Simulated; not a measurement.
# SiS2 (layers cut from the bulk crystal): band gap by G0W0 on PBE, part 3 of 3

Aim: the quasiparticle gap of SiS2 (layers cut from the bulk crystal), starting from PBE.

PBE, then G0W0 on it, plane waves, PAW. Known limits of the many-body steps: finite bands, screening cutoff and k mesh; no spin-orbit coupling in G0W0; screening cutoff under 40 eV in some runs; crude mesh.

So far. Step 3 (The PBE band structure): Over mesh and path the gap is 3.285 eV, from k = (0.500, 0.350, 0.000) to k = (0.000, 0.450, 0.000). The least direct gap found is 3.478 eV, at k = (0.000, 0.450, 0.000). On the 2×4×1 mesh alone the same run gives 3.346 eV, so that mesh misses an edge of PBE: 3.346 − 3.285 = +0.061 eV. Step 4 (One-shot GW): Over all 4 irreducible mesh points the G0W0 gap is 5.436 eV, from k = (-0.500, -0.500, 0.000) to k = (0.000, -0.500, 0.000).

## (4) One-shot GW (continued)

Level of this step: G0W0 on PBE, plane waves, PAW; PAW set soft_1.

Labels follow the order of the start: v1 is the top filled band, c1 the lowest empty one; levels that stay degenerate share a row, the window can cut a multiplet, doubted levels are not marked in this list, bands outside the window were not corrected, and the list may be a part of the corrected levels. The levels before and after the correction (eV, zero at the valence-band top of each column):

```
           conduction bottom  valence top
Kohn-Sham               3.34         0.00
     G0W0               5.44         0.00
```

```csv
,level,occupation,energy (eV)
Kohn-Sham,(0 -0.5 0) v3,2,-0.223
Kohn-Sham,(0 -0.5 0) v2-v1,2,-0.155
Kohn-Sham,(0 -0.5 0) c1-c2,0,3.344
Kohn-Sham,(0 -0.5 0) c3,0,3.898
Kohn-Sham,(-0.5 -0.5 0) v3,2,-0.330
Kohn-Sham,(-0.5 -0.5 0) v2-v1,2,0.000
Kohn-Sham,(-0.5 -0.5 0) c1-c2,0,4.043
Kohn-Sham,(-0.5 -0.5 0) c3,0,4.182
G0W0,(0 -0.5 0) v3,2,-0.243
G0W0,(0 -0.5 0) v2-v1,2,-0.154
G0W0,(0 -0.5 0) c1-c2,0,5.436
G0W0,(0 -0.5 0) c3,0,6.144
G0W0,(-0.5 -0.5 0) v3,2,-0.339
G0W0,(-0.5 -0.5 0) v2-v1,2,0.000
G0W0,(-0.5 -0.5 0) c1-c2,0,6.344
G0W0,(-0.5 -0.5 0) c3,0,6.420
```

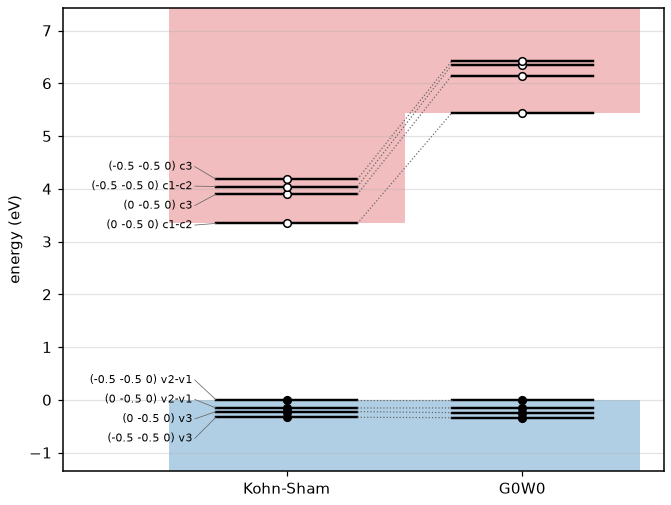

Levels before and after the correction. Shaded: valence and conduction bands. Filled marks are occupied levels, open marks empty ones.

The parts of the quasiparticle energy for the two states that bound the G0W0 gap, in eV on the run's own scale (QP = start + Σx + Σc − Vxc, with Σc at the quasiparticle energy):

```
             edge                        k  band   start       Σx      Σc      Vxc      Z      QP
      valence top  (-0.500, -0.500, 0.000)    31  −6.520  −17.991   2.308  −14.820  0.769  −7.383
conduction bottom   (0.000, -0.500, 0.000)    33  −3.176   −7.478  −3.294  −12.002  0.800  −1.946
```

## (5) Side by side

Each gap is the least one over the points named; times are wall times on shared hosts, not benchmarks. A G0W0 time includes the run's own self-consistent start. Rows marked * are further runs, not shown as steps, whose inputs differ from the G0W0 step on the same start in the columns given; solver thresholds can differ too.

```csv
level,mesh,"files, cutoff","bands summed, screening",points,gap (eV),valence top,conduction bottom,least direct gap (eV),time
PBE,2×4×1,"soft_1 PAW, 420 eV",-,mesh and path,3.285,"(0.500, 0.350, 0.000)","(0.000, 0.450, 0.000)",3.478,30 s
G0W0@PBE*,2×2×1,"soft_1 PAW, 420 eV","181, 13.5 eV",all 4 irreducible mesh points,5.631,"(-0.500, -0.500, 0.000)","(0.000, -0.500, 0.000)",5.778,52 s
G0W0@PBE*,2×2×1,"soft_1 PAW, 420 eV","455, 27 eV",all 4 irreducible mesh points,5.446,"(-0.500, -0.500, 0.000)","(0.000, -0.500, 0.000)",5.599,2.6 min
G0W0@PBE,2×2×1,"soft_1 PAW, 420 eV","942, 45 eV",all 4 irreducible mesh points,5.436,"(-0.500, -0.500, 0.000)","(0.000, -0.500, 0.000)",5.590,9.9 min
G0W0@PBE*,4×4×1,"soft_1 PAW, 420 eV","455, 27 eV",all 9 irreducible mesh points,5.491,"(-0.500, 0.250, 0.000)","(0.000, -0.500, 0.000)",5.650,7.9 min
```

## (6) What came out

```
PBE gap over mesh and path                      : 3.285 eV, from k = (0.500, 0.350, 0.000) to k = (0.000, 0.450, 0.000)
G0W0@PBE gap over all 4 irreducible mesh points : 5.436 eV, from k = (-0.500, -0.500, 0.000) to k = (0.000, -0.500, 0.000)
GW settings                                     : 2×2×1 mesh, 910 empty bands, screening to 45 eV, PAW set soft_1 files
known limits                                    : finite bands, screening cutoff and k mesh; no spin-orbit coupling in G0W0; screening cutoff under 40 eV in some runs; crude mesh
```

What this shows: Over all 4 irreducible mesh points the G0W0 gap is 5.436 eV, from k = (-0.500, -0.500, 0.000) to k = (0.000, -0.500, 0.000). The PBE gap of this run on the mesh is 3.344 eV. The two states that bound the G0W0 gap lie that far apart at the start, so the correction of the gap is 5.436 − 3.344 = +2.092 eV. The valence state moves by −7.383 − (−6.520) = −0.863 eV and the conduction state by −1.946 − (−3.176) = +1.230 eV, on the run's own scale; with 181 bands the edge states move by −0.572 and +1.715 eV, so the split between the edges depends on the bands and cutoff. Over mesh and path, PBE puts the valence top at k = (0.500, 0.350, 0.000) and conduction bottom at k = (0.000, 0.450, 0.000), where no G0W0 correction was computed. The G0W0 gap over the whole zone is therefore not known from this run; at its settings it can only be equal to or under the 5.436 eV found, and no correction is carried over from another point. For the start itself the gap is 3.285 eV over mesh and path and 3.344 eV on the mesh of the G0W0 run, in runs that differ in mesh (2×4×1 and 2×2×1). From 181 bands and 13.5 eV to 942 bands and 45 eV the gap moves by 5.436 − 5.631 = −0.195 eV (rung by rung 5.631, 5.446, 5.436 eV); bands and screening cutoff rise together, so their parts are not told apart. A line in one over the bands through the two highest rungs gives 5.436 + (5.436 − 5.446) × 455 / (942 − 455) = 5.427 eV, and through the pair below 5.446 + (5.446 − 5.631) × 181 / (455 − 181) = 5.324 eV. The two differ by 0.103 eV, not under the 0.030 eV asked, so the law does not hold well over these rungs and the limit is not known. With the 4×4×1 mesh in place of the 2×2×1 mesh and all else as in the G0W0@PBE row with 455 bands, the gap differs by 5.491 − 5.446 = +0.045 eV, and that of the start by 3.346 − 3.344 = +0.002 eV; an edge lies at another k point, so this need not be the shift of one pair of states. For the G0W0 step: the program's warnings for this run: eigensolver not converged. The G0W0 runs are scalar-relativistic. G0W0 is shown with one set of atomic data (soft_1 PAW), so the error from the files is not known here. A screening cutoff under 40 eV is crude: G0W0@PBE with 181 bands at 13.5 eV and G0W0@PBE with 455 bands at 27 eV. The 2×2×1 mesh is crude for this cell: the images of its supercell lie only 12 Å apart. Failed or unusable runs on PBE in this series, left out of the table: PBE+SOC (4×4×1 mesh, soft_1 PAW files, 420 eV) reached its time limit after 6.8 min.

Wall times in the study that this comes from, which may hold more runs than are used here (SiS2, 12 atoms, cutoff 420 eV), all on 4 threads of Arm Neoverse V1, shared host:

| run | level | k-mesh | empty bands | screening cutoff | frequencies | wall time |
| --- | --- | --- | --- | --- | --- | --- |
| cell relaxation | PBE-D3(BJ) | 2×4×1 | – | – | – | 52 s |
| SCF and bands | PBE | 2×4×1 | – | – | – | 30 s |
| G0W0 | PBE | 2×2×1 | 910 | 45 eV | contour deformation | 9.9 min |
| G0W0 | PBE | 2×2×1 | 423 | 27 eV | contour deformation | 2.6 min |
| G0W0 | PBE | 2×2×1 | 149 | 13.5 eV | contour deformation | 52 s |
| G0W0 | PBE | 4×4×1 | 423 | 27 eV | contour deformation | 7.9 min |

[Paths, hosts, dates, memory and timing lines, banners, echoed tables and standing remarks are left out of the program output.]

[Logs are printed without paths, hosts, clocks, repeated set-up lines and the standing remarks that a program may print on its own settings, such as how far it seeks lower states.]

[Runs of the session that timed out or met a known fault of the program may be left out.]

[Cells called generated may have been cut or substituted from an entry of the Crystallography Open Database or the Materials Project.]

[Hosts, paths, dates, database ids (printed as entryN), source tags and the programs' standing remarks are cut or masked in the printed files.]
